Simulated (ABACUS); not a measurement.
Run report: Ag, band-structure run

The run: band-structure run of Ag (Fm-3m, 1 atom in the cell). Method and program: Kohn-Sham DFT of a periodic cell, TM, SG15 ONCV 1.2 PBE, no spin polarisation (ABACUS 3.10.1).

The structure derives from an entry of the Crystallography Open Database. It belongs to a series of runs on one base structure; here: bands on the converged density.

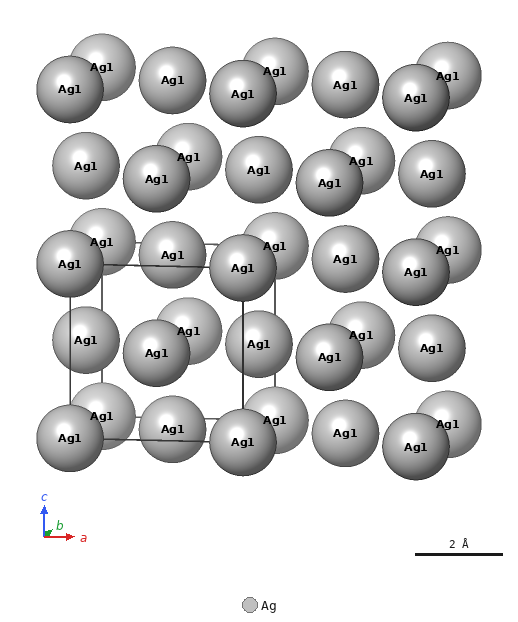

*The structure (spheres-only view of the cell 4 times as large as that of the calculation, set on its symmetry axes, repeated 2 × 1 × 2, seen slightly off an axis; atoms are numbered from 1 in the order of the input).*

**Key numbers**

| quantity | value |
| --- | --- |
| outcome | converged |
| space group (tolerance 0.01 Å) | Fm-3m (225) |
| electrons treated | 19 |
| Fermi energy of the self-consistent step | 18.411 eV |
| hardware | 4 threads of AMD EPYC (Zen 4), 16 GiB of memory available, shared host |
| wall time | 16 s (CPU time 62 s) |
| peak memory | 0.36 GiB |

**Input**
```
INPUT_PARAMETERS
suffix              Ag
calculation         nscf
basis_type          pw
pseudo_dir          ./
symmetry            -1
dft_functional      MGGA_X_TM+MGGA_C_TM
ecutwfc             95.0
pseudo_rcut         10
nspin               1
nbands              20
ks_solver           dav
smearing_method     fd
smearing_sigma      0.00367493
scf_thr             1e-08
scf_nmax            100
mixing_type         broyden
mixing_beta         0.7
mixing_tau          1
init_chg            file
pw_diag_thr         1e-07
out_band            1
kpar                4
```

**File STRU**
```
ATOMIC_SPECIES
Ag 107.8682 Ag_ONCV_PBE-1.2.upf

LATTICE_CONSTANT
1.8897261246

LATTICE_VECTORS
0.0000000000 2.0427500000 2.0427500000
2.0427500000 0.0000000000 2.0427500000
2.0427500000 2.0427500000 0.0000000000

ATOMIC_POSITIONS
Cartesian

Ag
0.0
1
0.0000000000 0.0000000000 0.0000000000 1 1 1
```

**File KPT**
```
K_POINTS
12
Line
0.00000000 0.00000000 0.00000000 10 // G
0.50000000 0.00000000 0.50000000 10 // X
0.50000000 0.25000000 0.75000000 10 // W
0.37500000 0.37500000 0.75000000 10 // K
0.00000000 0.00000000 0.00000000 10 // G
0.50000000 0.50000000 0.50000000 10 // L
0.62500000 0.25000000 0.62500000 10 // U
0.50000000 0.25000000 0.75000000 10 // W
0.50000000 0.50000000 0.50000000 10 // L
0.37500000 0.37500000 0.75000000 1 // K
0.62500000 0.25000000 0.62500000 10 // U
0.50000000 0.00000000 0.50000000 1 // X
```

Command:
```bash
OMP_NUM_THREADS=1 mpirun -np 4 abacus > log
```

**What the program printed**
```
ABACUS v3.10.1

               Atomic-orbital Based Ab-initio Computation at UStc

 ------------------------------------------------------------------------------------

 READING GENERAL INFORMATION
                           global_out_dir = OUT.Ag/
                           global_in_card = INPUT
                               pseudo_dir = ./
                              orbital_dir =
                                    DSIZE = 4
                                    GSIZE = 1

 READING UNITCELL INFORMATION
                                    ntype = 1
                  lattice constant (Bohr) = 1.88973
              lattice constant (Angstrom) = 1

 READING ATOM TYPE 1
                               atom label = Ag
                      L=0, number of zeta = 1
                      L=1, number of zeta = 1
                      L=2, number of zeta = 1
             number of atom for this type = 1

                        TOTAL ATOM NUMBER = 1
CARTESIAN COORDINATES ( UNIT =       1.889726124600 Bohr ).
    atom                   x                   y                   z     mag                  vx                  vy                  vz
tauc_Ag1            0.0000000000        0.0000000000        0.0000000000  0.0000        0.0000000000        0.0000000000        0.0000000000

                          Volume (Bohr^3) = 115.046
                             Volume (A^3) = 17.0481

 Lattice vectors: (Cartesian coordinate: in unit of a_0)
                   +0            +2.04275            +2.04275
             +2.04275                  +0            +2.04275
             +2.04275            +2.04275                  +0
 Reciprocal vectors: (Cartesian coordinate: in unit of 2 pi/a_0)
            -0.244768           +0.244768           +0.244768
            +0.244768           -0.244768           +0.244768
            +0.244768           +0.244768           -0.244768
 The esolver type has been set to : ksdft_pw

                PAO radial cut off (Bohr) = 10

 Read in pseudopotential file is Ag_ONCV_PBE-1.2.upf
                     pseudopotential type = NC
          exchange-correlation functional = PBE
                 nonlocal core correction = 0
                        valence electrons = 19
                                     lmax = 2
                           number of zeta = 0
                     number of projectors = 6
                           L of projector = 0
                           L of projector = 0
                           L of projector = 1
                           L of projector = 1
                           L of projector = 2
                           L of projector = 2
 XC functional updated to : MGGA_X_TM+MGGA_C_TM
          exchange-correlation functional = MGGA_X_TM+MGGA_C_TM
     initial pseudo atomic orbital number = 0

 SETUP THE ELECTRONS NUMBER
            electron number of element Ag = 19
      total electron number of element Ag = 19
            AUTOSET number of electrons:  = 19
                           occupied bands = 10
                                   NBANDS = 20
                                   NLOCAL = 9

%%%%%%%%%%%%%%%%%%%%%%%%%%%%%%%%%%%%%%%%%%%%%%%%%%%%%%%%%%%%%%%%%%%%%%%%%%%%%%%%%%%%%%%%%%%%%%%%%%%%%%%%%%
 Warning: the number of valence electrons in pseudopotential > 11 for Ag: [Kr] 4d10 5s1
 Pseudopotentials with additional electrons can yield (more) accurate outcomes, but may be less efficient.
 If you're confident that your chosen pseudopotential is appropriate, you can safely ignore this warning.
%%%%%%%%%%%%%%%%%%%%%%%%%%%%%%%%%%%%%%%%%%%%%%%%%%%%%%%%%%%%%%%%%%%%%%%%%%%%%%%%%%%%%%%%%%%%%%%%%%%%%%%%%%

 SETUP THE PLANE WAVE BASIS
 energy cutoff for charge/potential (unit:Ry) = 380
            fft grid for charge/potential = [ 36, 36, 36 ]
                        fft grid division = [ 1, 1, 1 ]
        big fft grid for charge/potential = [ 36, 36, 36 ]
                                     nbxx = 46656
                                     nrxx = 46656

 SETUP PLANE WAVES FOR CHARGE/POTENTIAL
                    number of plane waves = 14331
                         number of sticks = 769

 PARALLEL PW FOR CHARGE/POTENTIAL
     PROC   COLUMNS(POT)             PW
        1            769          14331
 --------------- sum -------------------
        1            769          14331
                            number of |g| = 193
                                  max |g| = 34.2094
                                  min |g| = 0

----------- Double Check Mixing Parameters Begin ------------
mixing_type: broyden
mixing_beta: 0.7
mixing_gg0: 1
mixing_gg0_min: 0.1
mixing_ndim: 8
----------- Double Check Mixing Parameters End ------------

 SETUP K-POINTS
                                    nspin = 1
                                   nkstot = 102
K-POINTS DIRECT COORDINATES
 KPOINTS    DIRECT_X    DIRECT_Y    DIRECT_Z  WEIGHT
       1  0.00000000  0.00000000  0.00000000  1.0000
       2  0.05000000  0.00000000  0.05000000  1.0000
       3  0.10000000  0.00000000  0.10000000  1.0000
       4  0.15000000  0.00000000  0.15000000  1.0000
       5  0.20000000  0.00000000  0.20000000  1.0000
       6  0.25000000  0.00000000  0.25000000  1.0000
       7  0.30000000  0.00000000  0.30000000  1.0000
       8  0.35000000  0.00000000  0.35000000  1.0000
       9  0.40000000  0.00000000  0.40000000  1.0000
      10  0.45000000  0.00000000  0.45000000  1.0000
      11  0.50000000  0.00000000  0.50000000  1.0000
      12  0.50000000  0.02500000  0.52500000  1.0000
      13  0.50000000  0.05000000  0.55000000  1.0000
      14  0.50000000  0.07500000  0.57500000  1.0000
      15  0.50000000  0.10000000  0.60000000  1.0000
      16  0.50000000  0.12500000  0.62500000  1.0000
      17  0.50000000  0.15000000  0.65000000  1.0000
      18  0.50000000  0.17500000  0.67500000  1.0000
      19  0.50000000  0.20000000  0.70000000  1.0000
      20  0.50000000  0.22500000  0.72500000  1.0000
      21  0.50000000  0.25000000  0.75000000  1.0000
      22  0.48750000  0.26250000  0.75000000  1.0000
      23  0.47500000  0.27500000  0.75000000  1.0000
      24  0.46250000  0.28750000  0.75000000  1.0000
      25  0.45000000  0.30000000  0.75000000  1.0000
      26  0.43750000  0.31250000  0.75000000  1.0000
      27  0.42500000  0.32500000  0.75000000  1.0000
      28  0.41250000  0.33750000  0.75000000  1.0000
      29  0.40000000  0.35000000  0.75000000  1.0000
      30  0.38750000  0.36250000  0.75000000  1.0000
[... 72 further k points ...]

           k-point number in this process = 26
       minimum distributed K point number = 25

[... K-POINTS CARTESIAN COORDINATES: 26 rows ...]

[... K-POINTS DIRECT COORDINATES: 26 rows ...]

 SETUP PLANE WAVES FOR WAVE FUNCTIONS
     energy cutoff for wavefunc (unit:Ry) = 95
              fft grid for wave functions = [ 36, 36, 36 ]
                    number of plane waves = 2397
                         number of sticks = 241

 PARALLEL PW FOR WAVE FUNCTIONS
     PROC   COLUMNS(POT)             PW
        1            241           2397
 --------------- sum -------------------
        1            241           2397

 SETUP NONLOCAL PSEUDOPOTENTIALS IN PLANE WAVE BASIS
 Ag non-local projectors:
 projector 1 L=0
 projector 2 L=0
 projector 3 L=1
 projector 4 L=1
 projector 5 L=2
 projector 6 L=2
      TOTAL NUMBER OF NONLOCAL PROJECTORS = 18

 Init Non-Local PseudoPotential table :
 Init Non-Local-Pseudopotential done.

                                     npwx = 1820

 -------------------------------------------
 NONSELF-CONSISTENT
 -------------------------------------------
                                 init_chg = file
 try to read charge from file
 Read in the charge density: OUT.Ag//Ag-CHARGE-DENSITY.restart
 try to read kinetic energy density from file
 Read in the kinetic energy density: OUT.Ag//Ag-TAU-DENSITY.restart

 PW ALGORITHM --------------- ION=   1  ELEC=   1--------------------------------
 k(1/102) Iter steps (avg)=11 threshold=1e-07
 k(2/102) Iter steps (avg)=11 threshold=1e-07
 k(3/102) Iter steps (avg)=11 threshold=1e-07
 k(4/102) Iter steps (avg)=23 threshold=1e-07
 k(5/102) Iter steps (avg)=16 threshold=1e-07
 k(6/102) Iter steps (avg)=12 threshold=1e-07
 k(7/102) Iter steps (avg)=12 threshold=1e-07
 k(8/102) Iter steps (avg)=12 threshold=1e-07
 k(9/102) Iter steps (avg)=14 threshold=1e-07
 k(10/102) Iter steps (avg)=24 threshold=1e-07
 k(11/102) Iter steps (avg)=21 threshold=1e-07
 k(12/102) Iter steps (avg)=20 threshold=1e-07
 k(13/102) Iter steps (avg)=19 threshold=1e-07
 k(14/102) Iter steps (avg)=17 threshold=1e-07
 k(15/102) Iter steps (avg)=16 threshold=1e-07
 k(16/102) Iter steps (avg)=16 threshold=1e-07
 k(17/102) Iter steps (avg)=16 threshold=1e-07
 k(18/102) Iter steps (avg)=15 threshold=1e-07
 k(19/102) Iter steps (avg)=14 threshold=1e-07
 k(20/102) Iter steps (avg)=13 threshold=1e-07
 k(21/102) Iter steps (avg)=14 threshold=1e-07
 k(22/102) Iter steps (avg)=12 threshold=1e-07
 k(23/102) Iter steps (avg)=14 threshold=1e-07
 k(24/102) Iter steps (avg)=15 threshold=1e-07
 k(25/102) Iter steps (avg)=16 threshold=1e-07
 k(26/102) Iter steps (avg)=21 threshold=1e-07
[... levels at 26 k points of this process ...]

 Density error is 0.00000000000
                          Error Threshold = 1.00000000000e-07
----------------------------------------------------------
     Energy           Rydberg                 eV
----------------------------------------------------------
 E_KohnSham     -287.2715624531      -3908.5301227249
 E_KS(sigma->0) -287.2715212334      -3908.5295619024
 E_Harris       -287.2715624531      -3908.5301227249
 E_band         -16.4792627474       -224.2118722039
 E_one_elec     -110.9692816061      -1509.8145328090
 E_Hartree      64.9334610363        883.4650609546
 E_xc           -26.8531276979       -365.3555458137
 E_Ewald        -214.3825317460      -2916.8239834117
 E_entropy(-TS) -0.0000824394        -0.0011216450
 E_descf        0.0000000000         0.0000000000
 E_exx          0.0000000000         0.0000000000
 E_Fermi        1.4717173232         20.0237414410
----------------------------------------------------------

 charge density convergence is achieved
 final etot is -3908.5301227 eV
 EFERMI = 20.023741441 eV

 STATE ENERGY(eV) AND OCCUPATIONS    NSPIN == 1
 1/26 kpoint (Cartesian) = 0.0000 0.0000 0.0000 (1807 pws)
       1       -74.2934      0.0196078
       2       -37.7464      0.0196078
       3       -37.7464      0.0196078
       4       -37.7464      0.0196078
       5        10.3616      0.0196078
       6        13.1686      0.0196078
       7        13.1686      0.0196078
       8        13.1686      0.0196078
       9        14.1829      0.0196078
      10        14.1829      0.0196078
      11        33.8106        0.00000
      12        37.4428        0.00000
      13        37.4428        0.00000
      14        37.4428        0.00000
      15        41.5276        0.00000
      16        42.9442        0.00000
      17        42.9442        0.00000
      18        42.9442        0.00000
      19        47.5566        0.00000
      20        47.5566        0.00000

 2/26 kpoint (Cartesian) = 0.0000 0.024477 0.0000 (1820 pws)
       1       -74.2929      0.0196078
       2       -37.7501      0.0196078
       3       -37.7478      0.0196078
       4       -37.7478      0.0196078
       5        10.4647      0.0196078
       6        13.1274      0.0196078
       7        13.2064      0.0196078
       8        13.2064      0.0196078
       9        14.1417      0.0196078
      10        14.2004      0.0196078
      11        33.8407        0.00000
      12        36.9374        0.00000
      13        37.1802        0.00000
      14        37.1802        0.00000
      15        42.2612        0.00000
      16        42.8252        0.00000
      17        42.8252        0.00000
      18        43.1218        0.00000
      19        46.2995        0.00000
      20        48.1059        0.00000

 3/26 kpoint (Cartesian) = 0.0000 0.048954 0.0000 (1820 pws)
       1       -74.2913      0.0196078
       2       -37.7609      0.0196078
       3       -37.7521      0.0196078
       4       -37.7521      0.0196078
       5        10.7652      0.0196078
       6        13.0093      0.0196078
       7        13.3184      0.0196078
       8        13.3184      0.0196078
       9        14.0309      0.0196078
      10        14.2514      0.0196078
      11        33.9244        0.00000
      12        35.9926        0.00000
      13        36.4081        0.00000
      14        36.4081        0.00000
      15        42.7912        0.00000
      16        42.7912        0.00000
      17        43.1611        0.00000
      18        43.6536        0.00000
      19        44.6745        0.00000
      20        49.4119        0.00000

 4/26 kpoint (Cartesian) = 0.0000 0.073430 0.0000 (1808 pws)
       1       -74.2889      0.0196078
       2       -37.7776      0.0196078
       3       -37.7588      0.0196078
       4       -37.7588      0.0196078
       5        11.2272      0.0196078
       6        12.8301      0.0196078
       7        13.5001      0.0196078
       8        13.5001      0.0196078
       9        13.8971      0.0196078
      10        14.3317      0.0196078
      11        34.0456        0.00000
      12        35.0761        0.00000
      13        35.2509        0.00000
      14        35.2509        0.00000
      15        40.9603        0.00000
      16        43.1522        0.00000
      17        43.1522        0.00000
      18        44.5357        0.00000
      19        46.3419        0.00000
      20        51.0333        0.00000

 5/26 kpoint (Cartesian) = 0.0000 0.097907 0.0000 (1808 pws)
       1       -74.2858      0.0196078
       2       -37.7986      0.0196078
       3       -37.7672      0.0196078
       4       -37.7672      0.0196078
       5        11.7415      0.0196078
       6        12.6117      0.0196078
       7        13.7430      0.0196078
       8        13.7430      0.0196078
       9        13.8665      0.0196078
      10        14.4342      0.0196078
      11        33.9118        0.00000
      12        33.9118        0.00000
      13        34.1847        0.00000
      14        34.2232        0.00000
      15        38.4870        0.00000
      16        43.9205        0.00000
      17        43.9205        0.00000
      18        45.7580        0.00000
      19        48.4986        0.00000
      20        50.5739        0.00000

 6/26 kpoint (Cartesian) = 0.0000 0.12238 0.0000 (1812 pws)
       1       -74.2824      0.0196078
       2       -37.8216      0.0196078
       3       -37.7766      0.0196078
       4       -37.7766      0.0196078
       5        12.0554      0.0196078
       6        12.3784      0.0196078
       7        14.0331      0.0196078
       8        14.0331      0.0196078
       9        14.2108      0.0196078
      10        14.5497      0.0196078
      11        32.5558        0.00000
      12        32.5558        0.00000
      13        33.1599        0.00000
      14        34.3245        0.00000
      15        36.4749        0.00000
      16        45.0355        0.00000
      17        45.0355        0.00000
      18        47.3014        0.00000
      19        49.9200        0.00000
      20        50.4480        0.00000

[... levels at 20 further k points ...]

 --------------------------------------------
 !FINAL_ETOT_IS -3908.530122724882 eV
 --------------------------------------------

 Output bands in file: OUT.Ag/BANDS_1.dat
```

**Standard output**
```
ABACUS v3.10.1

               Atomic-orbital Based Ab-initio Computation at UStc

 dft_functional readin is: MGGA_X_TM+MGGA_C_TM
 dft_functional in pseudopot file is: PBE
 Please make sure this is what you need

%%%%%%%%%%%%%%%%%%%%%%%%%%%%%%%%%%%%%%%%%%%%%%%%%%%%%%%%%%%%%%%%%%%%%%%%%%%%%%%%%%%%%%%%%%%%%%%%%%%%%%%%%
 Warning: the number of valence electrons in pseudopotential > 11 for Ag: [Kr] 4d10 5s1
 Pseudopotentials with additional electrons can yield (more) accurate outcomes, but may be less efficient.
 If you're confident that your chosen pseudopotential is appropriate, you can safely ignore this warning.
%%%%%%%%%%%%%%%%%%%%%%%%%%%%%%%%%%%%%%%%%%%%%%%%%%%%%%%%%%%%%%%%%%%%%%%%%%%%%%%%%%%%%%%%%%%%%%%%%%%%%%%%%

 UNIFORM GRID DIM        : 36 * 36 * 36
 UNIFORM GRID DIM(BIG)   : 36 * 36 * 36
func,idMGGA_X_TM 540
func,idMGGA_C_TM 251
 ---------------------------------------------------------
 ---------------------------------------------------------
 SPIN    KPOINTS         PROCESSORS  THREADS
 1       102             4           4
 ---------------------------------------------------------
 Use plane wave basis
 ---------------------------------------------------------
 ELEMENT NATOM       XC
 Ag      1
 ---------------------------------------------------------
 Initial plane wave basis and FFT box
 ---------------------------------------------------------
 -------------------------------------------
 NONSELF-CONSISTENT :
 -------------------------------------------
 START CHARGE      : file
 ITER       ETOT/eV          EDIFF/eV         DRHO         DKIN     TIME/s
 DA1     -3.90853012e+03   0.00000000e+00   0.0000e+00   0.0000e+00  15.17
```
